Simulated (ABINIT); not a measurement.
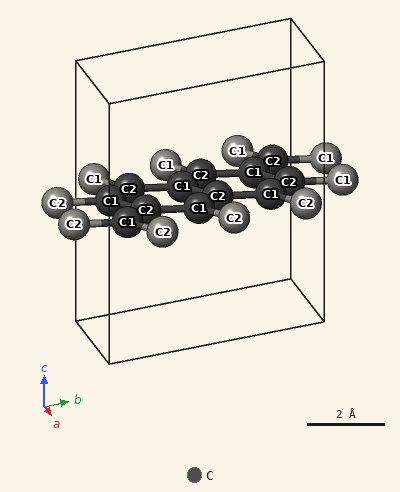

Figure 1. The structure as given in the input (ball-and-stick view of the 2 × 3 repeat of the cell, with the vacuum cut short, seen slightly off an axis; neighbours outside the cell are drawn fainter; atoms are numbered from 1 in the order of the input). An atom can appear more than once, as a periodic image. Near neighbours in the periodic cell (some may lie outside the picture): C has 3 C at 1.42 Å.

**C: single-point calculation**

C (P6/mmm, 2 atoms in the cell), computed with Kohn-Sham DFT of a periodic cell, PBE, JTH PAW PBE v2.0, no spin polarisation (ABINIT 10.8.3).

The structure derives from a Materials Project entry.

Input
```
# Pseudopotentials
pp_dirpath "./"
pseudos "C.GGA_PBE-JTH.xml"

# Structure
acell 4.641488922 4.6414889221 16.1076538906
rprim
     1.0000000000     0.0000000000     0.0000000000
    -0.5000000000     0.8660254038     0.0000000000
     0.0000000000     0.0000000000     1.0000000000
ntypat 1
znucl 6
natom 2
typat 1 1
xred
     0.6666666667     0.3333333333     0.0000000000
     0.3333333333     0.6666666667     0.0000000000

# Plane-wave basis
ecut 19.0
pawecutdg 38.0
pawxcdev 0
pawovlp 30

# k points
kptopt 1
ngkpt 12 12 3
nshiftk 1
shiftk 0.0 0.0 0.0

# Exchange and correlation
ixc 11

# Bands and occupations
nband 8
occopt 3
tsmear 0.00183747

# SCF cycle
nstep 100
tolvrs 1.0e-9

# Output
iomode 3
prtwf 0
prteig 0
prtebands 0
enunit 2
prtden 1
prtvha 1
prtvclmb 1
prtpot 1
```

Launched with:
```bash
abinit run.abi > log 2>&1
```

Output
```
.Version 10.8.3 of ABINIT
 Symmetries : space group P6/m m m (#191); Bravais hP (primitive hexag.)
================================================================================
 Values of the parameters that define the memory need of the present run
     intxc =       0    ionmov =       0      iscf =      17    lmnmax =       8
     lnmax =       4     mgfft =      64  mpssoang =       2    mqgrid =    4470
     natom =       2  nloc_mem =       2    nspden =       1   nspinor =       1
    nsppol =       1      nsym =      24    n1xccc =       1    ntypat =       1
    occopt =       3   xclevel =       2
       mpw =        1211          nfft =       25600          nkpt =          38
 PAW method is used; the additional fine FFT grid is defined by:
   mgfftf=        90    nfftf =     65610
================================================================================
================================================================================

--------------------------------------------------------------------------------
------------- Echo of variables that govern the present computation ------------
--------------------------------------------------------------------------------
 -outvars: echo values of preprocessed input variables --------
            acell      4.6414889220E+00  4.6414889221E+00  1.6107653891E+01 Bohr
              amu      1.20110000E+01
             ecut      1.90000000E+01 Hartree
           enunit           2
              ixc          11
         kptrlatt       12    0    0      0   12    0      0    0    3
          kptrlen      5.56978671E+01
            natom           2
            nband           8
            ngfft          20      20      64
          ngfftdg          27      27      90
             nkpt          38
            nstep         100
             nsym          24
           ntypat           1
           occopt           3
        pawecutdg      3.80000000E+01 Hartree
          pawovlp      3.0000000000E+01
         pawxcdev           0
        prtebands           0
           prteig           0
           prtpot           1
         prtvclmb           1
           prtvha           1
            prtwf           0
            rprim      1.0000000000E+00  0.0000000000E+00  0.0000000000E+00
                      -5.0000000000E-01  8.6602540380E-01  0.0000000000E+00
                       0.0000000000E+00  0.0000000000E+00  1.0000000000E+00
          spgroup         191
           tolvrs      1.00000000E-09
           tsmear      1.83747000E-03 Hartree
            typat      1  1
           useylm           1
           xangst      1.2280850802E+00  7.0903525170E-01  0.0000000000E+00
                      -1.7639207446E-11  1.4180705034E+00  0.0000000000E+00
            xcart      2.3207444610E+00  1.3398824393E+00  0.0000000000E+00
                      -3.3333271151E-11  2.6797648787E+00  0.0000000000E+00
             xred      6.6666666667E-01  3.3333333333E-01  0.0000000000E+00
                       3.3333333333E-01  6.6666666667E-01  0.0000000000E+00
            znucl        6.00000

================================================================================

 chkinp: Checking input parameters for consistency.

================================================================================
== DATASET  1 ==================================================================

--- !DatasetInfo
iteration_state: {dtset: 1, }
dimensions: {natom: 2, nkpt: 38, mband: 8, nsppol: 1, nspinor: 1, nspden: 1, mpw: 1211, }
cutoff_energies: {ecut:  19.0, pawecutdg:  38.0, }
electrons: {nelect:   8.00000000E+00, charge:   0.00000000E+00, occopt:   3.00000000E+00, tsmear:   1.83747000E-03, }
meta: {optdriver: 0, ionmov: 0, optcell: 0, iscf: 17, paral_kgb: 0, }
...

 Exchange-correlation functional for the present dataset will be:
  GGA: Perdew-Burke-Ernzerhof functional - ixc=11
  J.P.Perdew, K.Burke, M.Ernzerhof, PRL 77, 3865 (1996)

 Real(R)+Recip(G) space primitive vectors, cartesian coordinates (Bohr,Bohr^-1):
 R(1)=  4.6414889  0.0000000  0.0000000  G(1)=  0.2154481  0.1243890  0.0000000
 R(2)= -2.3207445  4.0196473  0.0000000  G(2)=  0.0000000  0.2487780  0.0000000
 R(3)=  0.0000000  0.0000000 16.1076539  G(3)=  0.0000000  0.0000000  0.0620823
 Unit cell volume ucvol=  3.0052289E+02 bohr^3
 Angles (23,13,12)=  9.00000000E+01  9.00000000E+01  1.20000000E+02 degrees

 Coarse grid specifications (used for wave-functions):

 getcut: wavevector=  0.0000  0.0000  0.0000  ngfft=  20  20  64
         ecut(hartree)=     19.000   => boxcut(ratio)=   2.02491

 Fine grid specifications (used for densities):

 getcut: wavevector=  0.0000  0.0000  0.0000  ngfft=  27  27  90
         ecut(hartree)=     38.000   => boxcut(ratio)=   2.01351

--- Pseudopotential description ------------------------------------------------
- pspini: atom type   1  psp file is ./C.GGA_PBE-JTH.xml
 Pseudopotential format is: paw10
 basis_size (lnmax)=  4 (lmn_size=  8), orbitals=   0   0   1   1
 Spheres core radius: rc_sph= 1.50736703
 Shapefunction is SIN type: shapef(r)=[sin(pi*r/rshp)/(pi*r/rshp)]**2
 Radius for shape functions =  1.30052589
 Compensation charge density is not taken into account in XC energy/potential

   6.99883411E+01                                ecore*ucvol(ha*bohr**3)
--------------------------------------------------------------------------------

================================================================================

--- !BeginCycle
iteration_state: {dtset: 1, }
solver: {iscf: 17, nstep: 100, nline: 4, wfoptalg: 10, }
tolerances: {tolvrs: 1.00E-09, }
...

     iter   Etot(hartree)      deltaE(h)  residm     nres2
 ETOT  1  -11.526347750760    -1.153E+01 7.003E-02 9.184E+00
 ETOT  2  -11.503623155573     2.272E-02 6.385E-03 1.063E+00
 ETOT  3  -11.496311848188     7.311E-03 3.431E-02 5.414E-02
 ETOT  4  -11.495110324247     1.202E-03 2.873E-03 1.086E-02
 ETOT  5  -11.494703778239     4.065E-04 1.148E-03 6.076E-03
 ETOT  6  -11.494543539442     1.602E-04 1.550E-03 3.489E-03
 ETOT  7  -11.494513903400     2.964E-05 1.259E-03 1.408E-03
 ETOT  8  -11.494647887678    -1.340E-04 1.357E-03 3.477E-04
 ETOT  9  -11.494748048916    -1.002E-04 3.562E-04 4.023E-05
 ETOT 10  -11.494766209786    -1.816E-05 2.286E-04 1.582E-07
 ETOT 11  -11.494766235055    -2.527E-08 3.578E-05 2.063E-08
 ETOT 12  -11.494766236799    -1.744E-09 2.204E-05 5.966E-09
 ETOT 13  -11.494766236697     1.019E-10 6.495E-05 3.758E-10

 At SCF step   13       nres2   =  3.76E-10 < tolvrs=  1.00E-09 =>converged.

 Cartesian components of stress tensor (hartree/bohr^3)
  sigma(1 1)= -6.20844999E-05  sigma(3 2)=  0.00000000E+00
  sigma(2 2)= -6.20845000E-05  sigma(3 1)=  0.00000000E+00
  sigma(3 3)=  2.48951421E-06  sigma(2 1)=  8.86724598E-15

--- !ResultsGS
iteration_state: {dtset: 1, }
comment   : Summary of ground state results
lattice_vectors:
- [  4.6414889,   0.0000000,   0.0000000, ]
- [ -2.3207445,   4.0196473,   0.0000000, ]
- [  0.0000000,   0.0000000,  16.1076539, ]
lattice_lengths: [   4.64149,    4.64149,   16.10765, ]
lattice_angles: [ 90.000,  90.000, 120.000, ] # degrees, (23, 13, 12)
lattice_volume:   3.0052289E+02
convergence: {deltae:  1.019E-10, res2:  3.758E-10, residm:  6.495E-05, diffor: null, }
etotal    :  -1.14947662E+01
entropy   :   0.00000000E+00
fermie    :  -2.03878099E-02
cartesian_stress_tensor: # hartree/bohr^3
- [ -6.20844999E-05,   8.86724598E-15,   0.00000000E+00, ]
- [  8.86724598E-15,  -6.20845000E-05,   0.00000000E+00, ]
- [  0.00000000E+00,   0.00000000E+00,   2.48951421E-06, ]
pressure_GPa:   1.1933E+00
xred      :
- [  6.6667E-01,   3.3333E-01,   0.0000E+00,  C]
- [  3.3333E-01,   6.6667E-01,   0.0000E+00,  C]
cartesian_forces: # hartree/bohr
- [ -1.39230076E-27,  -8.03845216E-28,  -0.00000000E+00, ]
- [  1.39230076E-27,   8.03845216E-28,  -0.00000000E+00, ]
force_length_stats: {min:   1.60769043E-27, max:   1.60769043E-27, mean:   1.60769043E-27, }
...

 Integrated electronic density in atomic spheres:
 ------------------------------------------------
 Atom  Sphere_radius  Integrated_density
    1        1.50737          2.75258981
    2        1.50737          2.75258981

================================================================================

 ----iterations are completed or convergence reached----

 Mean square residual over all n,k,spin=   27.241E-08; max=  64.954E-06
 reduced coordinates (array xred) for    2 atoms
       0.666666666667      0.333333333333      0.000000000000
       0.333333333333      0.666666666667      0.000000000000
 rms dE/dt=  3.9329E-27; max dE/dt=  4.3082E-27; dE/dt below (all hartree)
    1       0.000000000000      0.000000000000      0.000000000000
    2      -0.000000000000      0.000000000000      0.000000000000

 cartesian coordinates (angstrom) at end:
    1      1.22808508024860     0.70903525170240     0.00000000000000
    2     -0.00000000001764     1.41807050340480     0.00000000000000

 cartesian forces (hartree/bohr) at end:
    1     -0.00000000000000    -0.00000000000000    -0.00000000000000
    2      0.00000000000000     0.00000000000000    -0.00000000000000
 frms,max,avg= 9.2820050E-28 1.3923008E-27   0.000E+00  0.000E+00  0.000E+00 h/b

 cartesian forces (eV/Angstrom) at end:
    1     -0.00000000000000    -0.00000000000000    -0.00000000000000
    2      0.00000000000000     0.00000000000000    -0.00000000000000
 frms,max,avg= 4.7729989E-26 7.1594983E-26   0.000E+00  0.000E+00  0.000E+00 e/A
 length scales=  4.641488922000  4.641488922100 16.107653890600 bohr
              =  2.456170160515  2.456170160568  8.523803354236 angstroms
 Fermi (or HOMO) energy (hartree) =  -0.02039   Average Vxc (hartree)=  -0.18884
 Eigenvalues (hartree) for nkpt=  38  k points:
 kpt#   1, nband=  8, wtk=  0.00231, kpt=  0.0000  0.0000  0.0000 (reduced coord)
  -0.74142   -0.30320   -0.13208   -0.13208    0.08280    0.16891    0.22827    0.28795
      occupation numbers for kpt#   1
   2.00000    2.00000    2.00000    2.00000    0.00000    0.00000    0.00000    0.00000
 prteigrs : prtvol=0 or 1, do not print more k-points.

 Fermi (or HOMO) energy (eV) =  -0.55478   Average Vxc (eV)=  -5.13861
 Eigenvalues (   eV  ) for nkpt=  38  k points:
 kpt#   1, nband=  8, wtk=  0.00231, kpt=  0.0000  0.0000  0.0000 (reduced coord)
 -20.17518   -8.25056   -3.59417   -3.59417    2.25301    4.59629    6.21166    7.83557
 prteigrs : prtvol=0 or 1, do not print more k-points.

--- !EnergyTerms
iteration_state     : {dtset: 1, }
comment             : Components of total free energy in Hartree
kinetic             :  6.84345779388329E+00
hartree             :  1.89168184358551E+01
xc                  : -4.29583471271919E+00
Ewald energy        :  9.09046872196389E+00
psp_core            :  2.32888552987593E-01
local_psp           : -4.38275470514872E+01
PAW spherical_terms :  1.54505049705692E+00
internal            : -1.14946977624596E+01
'-kT*entropy'       : -7.07576169185249E-05
total_energy        : -1.14947685200765E+01
total_energy_eV     : -3.12788586007946E+02
...

--- !EnergyTermsDC
iteration_state     : {dtset: 1, }
comment             : '"Double-counting" decomposition of free energy'
band_energy         : -2.86487684976543E+00
Ewald energy        :  9.09046872196389E+00
psp_core            :  2.32888552987593E-01
xc_dc               : -1.87736562980241E+01
PAW spherical_terms :  8.20480393757971E-01
internal            : -1.14946954790800E+01
'-kT*entropy'       : -7.07576169185249E-05
total_energy_dc     : -1.14947662366970E+01
total_energy_dc_eV  : -3.12788523874022E+02
...

--- !EnergyTermsWithPAWCore
iteration_state     : {dtset: 1, }
comment             : 'Components of total free energy, including PAW core contributions'
Total energy        : -7.62086028306373E+01
Total energy DC     : -7.62086005472577E+01
Total energy (eV)   : -2.07374172689103E+03
Total energy DC (eV): -2.07374166475711E+03
...

 Cartesian components of stress tensor (hartree/bohr^3)
  sigma(1 1)= -6.20844999E-05  sigma(3 2)=  0.00000000E+00
  sigma(2 2)= -6.20845000E-05  sigma(3 1)=  0.00000000E+00
  sigma(3 3)=  2.48951421E-06  sigma(2 1)=  8.86724598E-15

-Cartesian components of stress tensor (GPa)         [Pressure=  1.1933E+00 GPa]
- sigma(1 1)= -1.82658905E+00  sigma(3 2)=  0.00000000E+00
- sigma(2 2)= -1.82658905E+00  sigma(3 1)=  0.00000000E+00
- sigma(3 3)=  7.32440369E-02  sigma(2 1)=  2.60883384E-10

== END DATASET(S) ==============================================================
================================================================================

 -outvars: echo values of variables after computation  --------
            acell      4.6414889220E+00  4.6414889221E+00  1.6107653891E+01 Bohr
           etotal     -1.1494766237E+01
            fcart     -1.3923007561E-27 -8.0384521632E-28 -0.0000000000E+00
                       1.3923007561E-27  8.0384521632E-28 -0.0000000000E+00
            rprim      1.0000000000E+00  0.0000000000E+00  0.0000000000E+00
                      -5.0000000000E-01  8.6602540380E-01  0.0000000000E+00
                       0.0000000000E+00  0.0000000000E+00  1.0000000000E+00
           strten     -6.2084499946E-05 -6.2084500002E-05  2.4895142118E-06
                       0.0000000000E+00  0.0000000000E+00  8.8672459777E-15
           xangst      1.2280850802E+00  7.0903525170E-01  0.0000000000E+00
                      -1.7639207446E-11  1.4180705034E+00  0.0000000000E+00
             xred      6.6666666667E-01  3.3333333333E-01  0.0000000000E+00
                       3.3333333333E-01  6.6666666667E-01  0.0000000000E+00
 Calculation completed.
```

Results in brief

| quantity | value |
| --- | --- |
| outcome | converged |
| space group (tolerance 0.01 Å) | P6/mmm (191) |
| electrons treated | 8 |
| free energy | −312.7885 eV |
| Fermi energy | −0.555 eV |
| gap on the k-point mesh | none (metallic) |
| pressure | 1.19 GPa |
| largest force (length of the vector) | under 0.001 eV/Å |
| hardware | 1 thread of Arm Neoverse V2, 24 GiB of memory available, shared host |
| wall time | 10 s |
| peak memory | 0.1 GiB |
